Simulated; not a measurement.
# GaC2: from a guess to a relaxed structure, part 3 of 3

Aim: relax a trial structure of GaC2 and see where it ends.

DFT PBE, scalar-relativistic, plane waves, PAW. Earlier steps stand in the parts before.

## 6. Full relaxation

The end of the coarse run is made exact in the group found at a tolerance of 0.06 Å and reduced to its primitive cell.

Input file input.yaml:

```yaml
crystal:
  lattice:
    - [3.3931710231, -1.2661636817, 0.0]
    - [3.3931710231, 1.2661636817, 0.0]
    - [-0.4399897946, 0.0, 3.8912608842]
  atoms:
    - { symbol: Ga, position: [0.0, 0.0, 0.0] }
    - { symbol: C, position: [0.7743188465, 0.7743188465, 0.5698765221] }
    - { symbol: C, position: [0.2256811535, 0.2256811535, 0.4301234779] }
basis:
  ecutwfc: 420
kpoints:
  mp_grid: { grid: [20, 20, 12] }
hamiltonian:
  xc: pbe
scf:
  occupations: { method: gaussian, width: 0.1 }
output:
  forces: true
  stress: true
  eigenvalues: true
relax:
  adjacent_minimum: "off"
  f_tol: 0.01
  max_steps: 80
  cell: { stress_tol: 0.05 }
```

The run is started by

```console
> dft run input.yaml --threads 1 --pin off --max-ram 2560MiB --backend cpu --events-out ev --progress --plain --runs-dir out
```

The program printed:

```text
Warning: RAYON_NUM_THREADS=1 ignored (pool sized by the plan → 1); use --threads N
Engine: dft, aarch64-unknown-linux-gnu
Pseudopotentials: kind: paw
Pseudopotential: Ga, paw, valence charge 13, recommended cutoff 420 eV (normal), Ga.paw
Pseudopotential: C, paw, valence charge 4, recommended cutoff 420 eV (normal), C.paw
Functional definition: PBE
  parameter kappa = 0.804
  parameter beta = 0.06672455060314922
  exchange = pbe_x(kappa = kappa, mu = beta*pi^2/3)
  correlation = pbe_c(beta = beta)
Crystal: 3 atoms, lattice volume = 33.436 Å³
Basis set: ecut = 420 eV, 641 PW (Γ), exchange–correlation on 50×50×54 points (8 copies of the dense FFT grid, shifted against one another)
Bands: 15, of which v1, the nominal top of the filled ones, is band 11 counted from 1 (10 counted from 0)
Symmetry: 4 space group operations
Space group: C2/m (ITA 12), of the structure as read, at distance tolerance 3.2e-5 Å
k-points: 1272 of 4800
Non-local potential: Ga, projectors of the file, l = 0: 2, l = 1: 2, l = 2: 3, l = 3: 1
Non-local potential: C, projectors of the file, l = 0: 2, l = 1: 2, l = 2: 1
PAW form: soft (Blöchl's): semilocal exchange-correlation on the pseudo side does not see the compensation charge
PAW one-centre angular grid: Ga, 590 points (default); XC on 64 Gauss nodes
PAW one-centre angular grid: C, 110 points (default); XC on 64 Gauss nodes
Initial density: superposition of atomic densities (neutral atoms: chi_scale 0, normalization atom), corrected by the library's trained network
Initial wavefunctions: pseudopotential atomic-orbital guess
Functional: x = pbe(κ = 0.804, μ = 0.2195149727645171), c = pbe(β = 0.06672455060314922)
SCF iter   1: F=—  HF=-4282.690921 eV  |F-HF|=—  |Δ(HF+E_count)|=         —  Δρ=5.14e-3  dr2=4.10e-3  ethr=1.77e-3  ⟨swp⟩=4.6  Hψ=88526  notcnv=0
preconditioner: auto → none  [metal: Δε(μ)=0.001 eV  Ē_g=16.263 eV  σ=0.100 eV  W_gap=0.01  n_scr=6 (ndim 8)  ℏωp=29.4 eV  f_vac=0.000  D(μ)=0.67/eV (n_scr^D=4)  sad-step TF]
SCF iter   2: F=—  HF=-4282.691756 eV  |F-HF|=—  |Δ(HF+E_count)|=   8.35e-4  Δρ=3.02e-3  dr2=1.70e-3  ethr=1.95e-5  ⟨swp⟩=2.2  Hψ=33745  notcnv=0
SCF iter   3: F=—  HF=-4282.692088 eV  |F-HF|=—  |Δ(HF+E_count)|=   3.32e-4  Δρ=6.33e-4  dr2=9.24e-5  ethr=8.12e-6  ⟨swp⟩=2.6  Hψ=32361  notcnv=0
SCF iter   4: F=—  HF=-4282.692031 eV  |F-HF|=—  |Δ(HF+E_count)|=   5.69e-5  Δρ=1.80e-4  dr2=5.06e-6  ethr=4.40e-7  ⟨swp⟩=2.0  Hψ=31209  notcnv=0
SCF iter   5: F=—  HF=-4282.692014 eV  |F-HF|=—  |Δ(HF+E_count)|=   1.70e-5  Δρ=4.83e-5  dr2=2.71e-7  ethr=2.41e-8  ⟨swp⟩=2.1  Hψ=31010  notcnv=0
SCF iter   6: F=-4282.692015 eV  HF=-4282.692015 eV  |F-HF|=1.11e-8  |Δ(HF+E_count)|=   4.42e-7  Δρ=8.22e-6  dr2=1.10e-8  ethr=4.76e-10  ⟨swp⟩=6.2  Hψ=88528  notcnv=0
SCF 1 converged in 6 iterations: F = -4282.692015 eV  dr2 = 1.10e-8
relax step   1: F+E_penalty+E_count = -4282.69201493 eV  Δ(F+E_penalty+E_count) = +0.000e0 eV  max|allowed force component| = 6.519e-2 eV/Å  Δτ_max = 0.0000 Å  P = -0.249 GPa  Ω = 33.436 Å³  (6 SCF iters, dr2 threshold 1.00e-7 eV, accepted)
Crystal: 3 atoms, lattice volume = 33.048 Å³
Basis set: ecut = 420 eV, 637 PW (Γ), exchange–correlation on 50×50×54 points (8 copies of the dense FFT grid, shifted against one another)
Initial density: handed on by an earlier stage of this run
Initial wavefunctions: those handed on with the density
iter 1 solved again at ethr=6.41e-6 eV; its pass at ethr=3.10e-3 eV (dr2=1.35e-3 eV) is discarded
SCF iter   1: F=—  HF=-4282.695380 eV  |F-HF|=—  |Δ(HF+E_count)|=         —  Δρ=1.83e-3  dr2=1.39e-3  ethr=6.41e-6  ⟨swp⟩=1.7  Hψ=133203  notcnv=0
preconditioner: auto → none  [metal: Δε(μ)=0.006 eV  Ē_g=16.315 eV  σ=0.100 eV  W_gap=0.04  n_scr=6 (ndim 8)  ℏωp=29.6 eV  f_vac=0.000  D(μ)=0.61/eV (n_scr^D=2)]
SCF iter   2: F=—  HF=-4282.695077 eV  |F-HF|=—  |Δ(HF+E_count)|=   3.03e-4  Δρ=6.68e-4  dr2=1.64e-4  ethr=6.41e-6  ⟨swp⟩=1.3  Hψ=20076  notcnv=0
SCF iter   3: F=—  HF=-4282.695043 eV  |F-HF|=—  |Δ(HF+E_count)|=   3.42e-5  Δρ=1.31e-4  dr2=3.06e-6  ethr=7.80e-7  ⟨swp⟩=2.0  Hψ=23130  notcnv=0
SCF iter   4: F=—  HF=-4282.695045 eV  |F-HF|=—  |Δ(HF+E_count)|=   1.53e-6  Δρ=5.13e-5  dr2=4.49e-7  ethr=1.46e-8  ⟨swp⟩=2.0  Hψ=31839  notcnv=0
iter 5 did not close the SCF: its close was put off for the readings that it lacked (scf_convergence_deferred on its scf_iter line)
SCF iter   5: F=-4282.695044 eV  HF=-4282.695044 eV  |F-HF|=1.85e-8  |Δ(HF+E_count)|=   3.80e-7  Δρ=1.14e-5  dr2=1.67e-8  ethr=2.14e-9  ⟨swp⟩=2.0  Hψ=31260  notcnv=0
SCF iter   6: F=-4282.695044 eV  HF=-4282.695044 eV  |F-HF|=5.17e-10  |Δ(HF+E_count)|=   2.01e-8  Δρ=1.95e-6  dr2=5.64e-10  ethr=7.96e-11  ⟨swp⟩=1.8  Hψ=58589  notcnv=0
SCF 2 converged in 6 iterations: F = -4282.695044 eV  dr2 = 5.64e-10
relax step   2: F+E_penalty+E_count = -4282.69504437 eV  Δ(F+E_penalty+E_count) = -3.029e-3 eV  max|allowed force component| = 1.227e-1 eV/Å  Δτ_max = 0.0062 Å  P = +0.020 GPa  Ω = 33.048 Å³  energy of the carried Pulay correction = +7.873e-4 eV  (6 SCF iters, dr2 threshold 3.00e-7 eV, accepted)
Crystal: 3 atoms, lattice volume = 32.708 Å³
Basis set: ecut = 420 eV, 631 PW (Γ), exchange–correlation on 50×50×54 points (8 copies of the dense FFT grid, shifted against one another)
iter 1 solved again at ethr=5.17e-6 eV; its pass at ethr=3.10e-3 eV (dr2=1.09e-3 eV) is discarded
SCF iter   1: F=—  HF=-4282.697179 eV  |F-HF|=—  |Δ(HF+E_count)|=         —  Δρ=1.75e-3  dr2=1.12e-3  ethr=5.17e-6  ⟨swp⟩=1.9  Hψ=135458  notcnv=0
preconditioner: auto → none  [metal: Δε(μ)=0.005 eV  Ē_g=16.349 eV  σ=0.100 eV  W_gap=0.03  n_scr=6 (ndim 8)  ℏωp=29.8 eV  f_vac=0.000  D(μ)=0.59/eV (n_scr^D=2)]
SCF iter   2: F=—  HF=-4282.696928 eV  |F-HF|=—  |Δ(HF+E_count)|=   2.51e-4  Δρ=6.22e-4  dr2=1.12e-4  ethr=5.17e-6  ⟨swp⟩=1.3  Hψ=19914  notcnv=0
SCF iter   3: F=—  HF=-4282.696907 eV  |F-HF|=—  |Δ(HF+E_count)|=   2.13e-5  Δρ=1.32e-4  dr2=2.75e-6  ethr=5.35e-7  ⟨swp⟩=2.7  Hψ=30441  notcnv=0
SCF iter   4: F=—  HF=-4282.696908 eV  |F-HF|=—  |Δ(HF+E_count)|=   8.40e-7  Δρ=5.65e-5  dr2=4.94e-7  ethr=1.31e-8  ⟨swp⟩=2.0  Hψ=31899  notcnv=0
iter 5 did not close the SCF: its close was put off for the readings that it lacked (scf_convergence_deferred on its scf_iter line)
SCF iter   5: F=-4282.696908 eV  HF=-4282.696908 eV  |F-HF|=9.53e-9  |Δ(HF+E_count)|=   5.24e-8  Δρ=8.01e-6  dr2=8.95e-9  ethr=2.35e-9  ⟨swp⟩=2.1  Hψ=31806  notcnv=0
SCF iter   6: F=-4282.696908 eV  HF=-4282.696908 eV  |F-HF|=2.48e-10  |Δ(HF+E_count)|=   1.05e-8  Δρ=1.41e-6  dr2=2.94e-10  ethr=4.26e-11  ⟨swp⟩=1.7  Hψ=57927  notcnv=0
SCF 3 converged in 6 iterations: F = -4282.696908 eV  dr2 = 2.94e-10
relax step   3: F+E_penalty+E_count = -4282.69690761 eV  Δ(F+E_penalty+E_count) = -1.863e-3 eV  max|allowed force component| = 1.059e-1 eV/Å  Δτ_max = 0.0066 Å  P = +0.013 GPa  Ω = 32.708 Å³  energy of the carried Pulay correction = +1.486e-3 eV  (6 SCF iters, dr2 threshold 3.00e-7 eV, accepted)
[... 13 lines left out ...]
relax step   4: F+E_penalty+E_count = -4282.69762882 eV  Δ(F+E_penalty+E_count) = -7.212e-4 eV  max|allowed force component| = 4.903e-2 eV/Å  Δτ_max = 0.0036 Å  P = +0.079 GPa  Ω = 32.568 Å³  energy of the carried Pulay correction = +1.776e-3 eV  (6 SCF iters, dr2 threshold 3.00e-7 eV, accepted)
[... 13 lines left out ...]
relax step   5: F+E_penalty+E_count = -4282.69773373 eV  Δ(F+E_penalty+E_count) = -1.049e-4 eV  max|allowed force component| = 1.049e-2 eV/Å  Δτ_max = 0.0018 Å  P = -0.097 GPa  Ω = 32.558 Å³  energy of the carried Pulay correction = +1.797e-3 eV  (6 SCF iters, dr2 threshold 2.02e-7 eV, accepted)
[... 13 lines left out ...]
relax step   6: F+E_penalty+E_count = -4282.69778248 eV  Δ(F+E_penalty+E_count) = -4.876e-5 eV  max|allowed force component| = 3.440e-3 eV/Å  Δτ_max = 0.0006 Å  P = +0.069 GPa  Ω = 32.537 Å³  energy of the carried Pulay correction = +1.840e-3 eV  (6 SCF iters, dr2 threshold 9.35e-8 eV, accepted)
[... 13 lines left out ...]
relax step   7: F+E_penalty+E_count = -4282.69777451 eV  Δ(F+E_penalty+E_count) = +7.971e-6 eV  max|allowed force component| = 2.179e-3 eV/Å  Δτ_max = 0.0006 Å  P = +0.009 GPa  Ω = 32.544 Å³  energy of the carried Pulay correction = +1.826e-3 eV  (6 SCF iters, dr2 threshold 7.27e-8 eV, accepted)
[... 12 lines left out ...]
relax step   8: F+E_penalty+E_count = -4282.69609887 eV  Δ(F+E_penalty+E_count) = +1.676e-3 eV  max|allowed force component| = 2.822e-3 eV/Å  Δτ_max = 0.0000 Å  P = -0.057 GPa  Ω = 32.544 Å³  stress off target by 7.38e-2 GPa  SCF on the basis re-selected at this cell (its energy is not comparable with the rows above)  (6 SCF iters)
[... 12 lines left out ...]
relax step   9: F+E_penalty+E_count = -4282.69624434 eV  Δ(F+E_penalty+E_count) = -1.455e-4 eV  max|allowed force component| = 1.514e-4 eV/Å  Δτ_max = 0.0012 Å  P = -0.001 GPa  Ω = 32.485 Å³  energy of the carried Pulay correction = +1.320e-4 eV  (6 SCF iters, dr2 threshold 1.36e-8 eV, accepted)
iter 1 solved again at ethr=3.50e-8 eV; its pass at ethr=3.10e-3 eV (dr2=7.36e-6 eV) is discarded
SCF iter   1: F=—  HF=-4282.696127 eV  |F-HF|=—  |Δ(HF+E_count)|=         —  Δρ=9.22e-6  dr2=4.79e-9  ethr=3.50e-8  ⟨swp⟩=3.7  Hψ=143044  notcnv=0
preconditioner: auto → none  [metal: Δε(μ)=0.001 eV  Ē_g=16.386 eV  σ=0.100 eV  W_gap=0.01  n_scr=6 (ndim 8)  ℏωp=29.9 eV  f_vac=0.000  D(μ)=0.58/eV (n_scr^D=2)]
SCF iter   2: F=—  HF=-4282.696113 eV  |F-HF|=—  |Δ(HF+E_count)|=   1.34e-5  Δρ=4.83e-6  dr2=1.26e-9  ethr=2.28e-11  ⟨swp⟩=2.8  Hψ=35033  notcnv=0
SCF iter   3: F=—  HF=-4282.696113 eV  |F-HF|=—  |Δ(HF+E_count)|=   4.40e-9  Δρ=1.06e-6  dr2=9.53e-11  ethr=5.99e-12  ⟨swp⟩=2.0  Hψ=32441  notcnv=0
iter 4 did not close the SCF: its close was put off for the readings that it lacked (scf_convergence_deferred on its scf_iter line)
SCF iter   4: F=-4282.696113 eV  HF=-4282.696113 eV  |F-HF|=1.36e-11  |Δ(HF+E_count)|=  1.05e-10  Δρ=2.89e-7  dr2=6.81e-12  ethr=1.00e-12  ⟨swp⟩=2.1  Hψ=31906  notcnv=0
iter 5 did not close the SCF: its close was put off for the readings that it lacked (scf_convergence_deferred on its scf_iter line)
SCF iter   5: F=-4282.696113 eV  HF=-4282.696113 eV  |F-HF|=1.82e-12  |Δ(HF+E_count)|=  1.73e-11  Δρ=3.45e-8  dr2=1.40e-13  ethr=1.00e-12  ⟨swp⟩=1.0  Hψ=19080  notcnv=0
iter 6 did not close the SCF: its close was put off for the readings that it lacked (scf_convergence_deferred on its scf_iter line)
SCF iter   6: F=-4282.696113 eV  HF=-4282.696113 eV  |F-HF|=1.82e-12  |Δ(HF+E_count)|=    0.00e0  Δρ=6.30e-9  dr2=3.18e-15  ethr=1.00e-12  ⟨swp⟩=1.0  Hψ=19080  notcnv=0
iter 7 did not close the SCF: its close was put off for the readings that it lacked (scf_convergence_deferred on its scf_iter line)
SCF iter   7: F=-4282.696113 eV  HF=-4282.696113 eV  |F-HF|=0.00e0  |Δ(HF+E_count)|=    0.00e0  Δρ=2.36e-9  dr2=5.02e-16  ethr=1.00e-12  ⟨swp⟩=1.0  Hψ=19080  notcnv=0
SCF iter   8: F=-4282.696113 eV  HF=-4282.696113 eV  |F-HF|=1.82e-12  |Δ(HF+E_count)|=    0.00e0  Δρ=3.95e-10  dr2=1.42e-17  ethr=1.00e-12  ⟨swp⟩=2.0  Hψ=53615  notcnv=0
SCF 10 converged in 8 iterations: F = -4282.696113 eV  dr2 = 1.42e-17
relax step  10: F+E_penalty+E_count = -4282.69611318 eV  Δ(F+E_penalty+E_count) = +1.312e-4 eV  max|allowed force component| = 1.991e-4 eV/Å  Δτ_max = 0.0000 Å  P = -0.004 GPa  Ω = 32.485 Å³  stress off target by 2.08e-2 GPa  SCF on the basis re-selected at this cell (its energy is not comparable with the rows above)  (8 SCF iters)
basis re-selected at this cell: Δ(F+E_penalty+E_count) = +1.312e-4 eV, ΔP = -0.003 GPa vs the last step (what re-selecting the basis moved, of the pressure what is left beyond the Pulay correction that the steps carried, after the strain that the cell walked since its last selection, with what the two solves' SCF thresholds leave and, on support functions, any second-order correction that the steps lacked; it is no measure of the basis error at this ecutwfc). This SCF's stress stands 2.08e-2 GPa from its target on what of the cell is left free (relax.cell.stress_tol is 5.00e-2 GPa) and its largest allowed force component is 1.99e-4 eV/Å (relax.f_tol is 1.00e-2 eV/Å): within both
SCF converged after 8 iterations
Free energy (F): -4282.696113 eV
Harris-Foulkes:  -4282.696113 eV  (|F-HF|=1.82e-12)
Internal energy: -4282.693197 eV  (E = F + TS)
E sigma→0 (E₀):  -4282.694655 eV
Entropy (-TS):   -0.002916 eV (-0.972 meV/atom)
Fermi energy:    10.149441 eV
--- Per-component energies (eV) ---
  E_band       = -22.229654
  E_kinetic    = 292.249289
  E_local      = -2020.600888  (includes V_loc(G=0)·N_el)
  E_nonlocal   = 477.865124
  E_hartree    = 912.581943
  E_xc         = -164.502844
  E_vxc        = -176.061383  (∫ρ·V_xc dr)
  E_paw        = -2185.007282  (= ΣΔE_a)
  E_vpaw       = -420.845595  (= ΣTr[D̂ρ^β])
  E_aug_tail   = -0.000088  (compensation charges beyond the density's cutoff)
  E_ewald      = -1595.278450
  E_smearing   = -0.002916  (= −TS)
  E_closure    = -0.000000  (closes the sum)
  Σ components = -4282.696113   (vs F -4282.696113, Δ=0.00e0)
--- Forces (eV/Å), atoms counted from 1 ---
  atom   1  Ga     0.00000000     0.00000000     0.00000000
  atom   2  C     -0.00002903    -0.00000000     0.00019906
  atom   3  C      0.00002903     0.00000000    -0.00019906
  max |Σ_I F_I| component: 2.71e-20 eV/Å
--- Stress (GPa, compression-positive) ---
        0.016200       0.000000       0.011912
        0.000000      -0.018321      -0.000000
        0.011912      -0.000000      -0.009944
  P = ⅓ Tr σ = -0.0040 GPa (-0.040 kbar)
--- Band table (eV; the first three rows and the last of 1272) ---
  k-point 0: bands = ["-7.6123", "-5.3630", "-5.0192", "-4.9726", "-4.8694", "-4.7343", "2.7670", "2.8331", "4.1789", "4.9209", "12.9734", "14.7180", "15.2015", "17.4219", "19.0496"]
  k-point 1: bands = ["-7.5844", "-5.3632", "-5.0180", "-4.9786", "-4.8695", "-4.7342", "1.8264", "3.8116", "4.1792", "4.9752", "13.0133", "14.5495", "14.8325", "17.5010", "19.2355"]
  k-point 2: bands = ["-7.5053", "-5.3638", "-5.0146", "-4.9956", "-4.8697", "-4.7338", "0.9429", "4.1802", "4.6711", "5.2738", "13.0136", "13.9998", "14.2912", "17.6221", "19.6834"]
  k-point 1271: bands = ["-6.9717", "-5.3758", "-4.9261", "-4.8632", "-4.7285", "-4.6059", "1.4049", "2.0559", "3.0558", "4.1330", "13.6866", "14.4437", "16.9934", "17.6307", "18.4168"]
--- Relaxed structure (8 steps of the walk, 8 accepted, 2 SCFs on fresh bases) ---
  F+E_penalty+E_count = -4282.69611318 eV   max|allowed force component| = 1.991e-4 eV/Å   (the final SCF, on the basis selected at the relaxed cell)
  cell:  # Å, volume = 32.4847 Å³
    - [3.3322787586094225, -1.2684191231358328, 0.030616144284369616]
    - [3.3322787586094225, 1.2684191231358328, 0.030616144284369616]
    - [-0.3969835981450363, 6.891054116555305e-32, 3.839131718241118]
  atoms:
    - { symbol: Ga, position: [4.234920022212284e-20, 4.234920022212284e-20, 3.714998658961777e-20] }
    - { symbol: C, position: [0.7730759132319445, 0.7730759132319445, 0.5735748942564521] }
    - { symbol: C, position: [0.22692408676805534, 0.22692408676805534, 0.4264251057435477] }
```

It took 5.5 min on 1 thread of Arm Neoverse V2, shared host; peak memory 0.86 GiB.

Relaxation path:

| step | E - E(step 1) (eV/cell) | largest force component (eV/Å) | pressure (GPa) | volume (Å³) |
| --- | --- | --- | --- | --- |
| 1 | 0.0000 | 0.0652 | -0.25 | 33.44 |
| 2 | -0.0030 | 0.1227 | 0.02 | 33.05 |
| 3 | -0.0049 | 0.1059 | 0.01 | 32.71 |
| 4 | -0.0056 | 0.0490 | 0.08 | 32.57 |
| 5 | -0.0057 | 0.0105 | -0.10 | 32.56 |
| 6 | -0.0058 | 0.0034 | 0.07 | 32.54 |
| 7 | -0.0058 | 0.0022 | 0.01 | 32.54 |
| 8 | -0.0041 | 0.0028 | -0.06 | 32.54 |
| 9 | -0.0042 | 0.0002 | 0.00 | 32.48 |
| 10 | -0.0041 | 0.0002 | 0.00 | 32.48 |

Step 1 is the start. Steps 8, 10 each repeat the geometry before them on a plane-wave basis chosen anew, so the energy can jump there without any move.

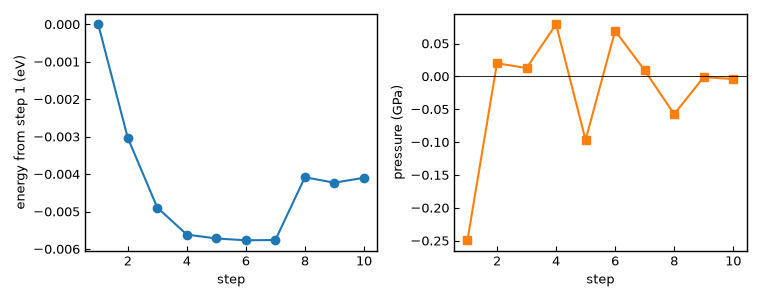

Energy and pressure along the relaxation.

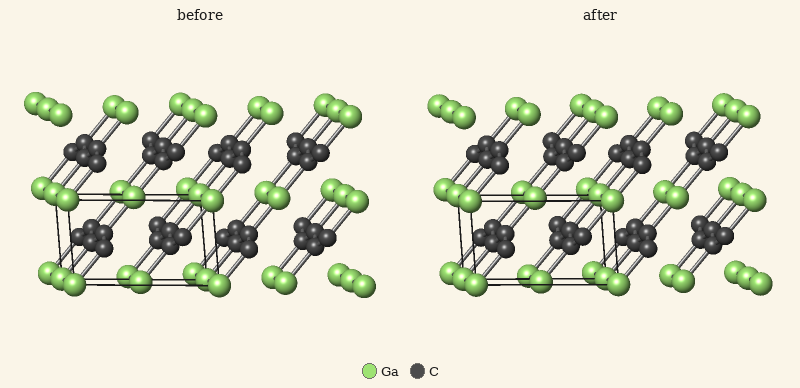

Before and after, at one scale. The change is too small to see at this scale.

Lengths and angles in the start's conventional setting:

|  | before | after | change |
| --- | --- | --- | --- |
| a (Å) | 6.786 | 6.665 | -1.8 % |
| b (Å) | 2.532 | 2.537 | +0.2 % |
| c (Å) | 3.916 | 3.860 | -1.4 % |
| β (°) | 96.45 | 95.38 | -1.1 % |
| volume (Å³/atom) | 11.15 | 10.83 | -2.8 % |
| shortest distance (Å) | 1.404 | 1.412 | +0.6 % |
| space group (0.01 Å) | C2/m | C2/m | same |

The run keeps the 4 symmetry operations of the start, so it could not have lowered the symmetry.

## 7. Changed: mp_grid.grid [30, 30, 18]

Input file input.yaml:

```yaml
crystal:
  lattice:
    - [3.3322787586, -1.2684191231, 0.0306161443]
    - [3.3322787586, 1.2684191231, 0.0306161443]
    - [-0.3969835981, 0.0, 3.8391317182]
  atoms:
    - { symbol: Ga, position: [0.0, 0.0, 0.0] }
    - { symbol: C, position: [0.7730759132, 0.7730759132, 0.5735748943] }
    - { symbol: C, position: [0.2269240868, 0.2269240868, 0.4264251057] }
basis:
  ecutwfc: 420
kpoints:
  mp_grid: { grid: [30, 30, 18] }
hamiltonian:
  xc: pbe
scf:
  occupations: { method: gaussian, width: 0.1 }
output:
  forces: true
  eigenvalues: true
  stress: true
```

The run is started by

```console
> dft run input.yaml --threads 1 --pin off --max-ram 2560MiB --backend cpu --events-out ev --progress --plain --runs-dir out
```

The program printed, shortened:

```text
Warning: RAYON_NUM_THREADS=1 ignored (pool sized by the plan → 1); use --threads N
[...]
[... 4 set-up lines as earlier in the session ...]
[...]
Crystal: 3 atoms, lattice volume = 32.485 Å³
[...]
  atom   3  C     -0.00240033     0.00000000    -0.00884282
[...]
--- Stress (GPa, compression-positive) ---
       -0.040676       0.000000       0.034319
        0.000000      -0.066466      -0.000000
        0.034308      -0.000000       0.091562
  P = ⅓ Tr σ = -0.0052 GPa (-0.052 kbar)
--- Band table (eV; the first three rows and the last of 4202) ---
  k-point 0: bands = ["-7.6117", "-5.3650", "-5.0200", "-4.9735", "-4.8711", "-4.7360", "2.7674", "2.8325", "4.1797", "4.9215", "12.9736", "14.7176", "15.2017", "17.4226", "19.0492"]
[...]
```

Run time: 92 s. Hardware: 1 thread of Arm Neoverse V2, shared host; peak memory 1.9 GiB.

```tsv
run	ending	energy change	pressure (GPa)	gap (eV)	force (eV/Å)	cycles	time
step 6	converged	0	0.0	0.00	0.00	-	5.5 min
variant	converged	+0.8 meV/atom	0.0	0.00	0.01	6	92 s
```

Changing the k-point mesh moves the energy by +0.8 meV/atom. Sampling errors of the energy have no fixed sign.

## 8. Summary of results

The summary covers parts 1 to 3. Changes of volume or cell count from the first structure of part 1.

```
                              quantity                                                                      value
symmetry at the end (tolerance 0.05 Å)                                                  space group C2/m (No. 12)
                     conventional cell  a = 6.665 Å, b = 2.537 Å, c = 3.860 Å, α = 90.00°, β = 95.38°, γ = 90.00°
                                volume                                                              10.83 Å³/atom
              energy over the elements                                                              +0.74 eV/atom
                       gap on the mesh                                                               none (metal)
```

**Reading.** The space group C2/m (No. 12) is kept, and the volume per atom grows by 32.8 % from the first guess. The formation energy is positive, so the separate elements lie lower. No finished test with a distortion of lower symmetry is shown, so the end may be a saddle point. Other magnetic orders were not searched.
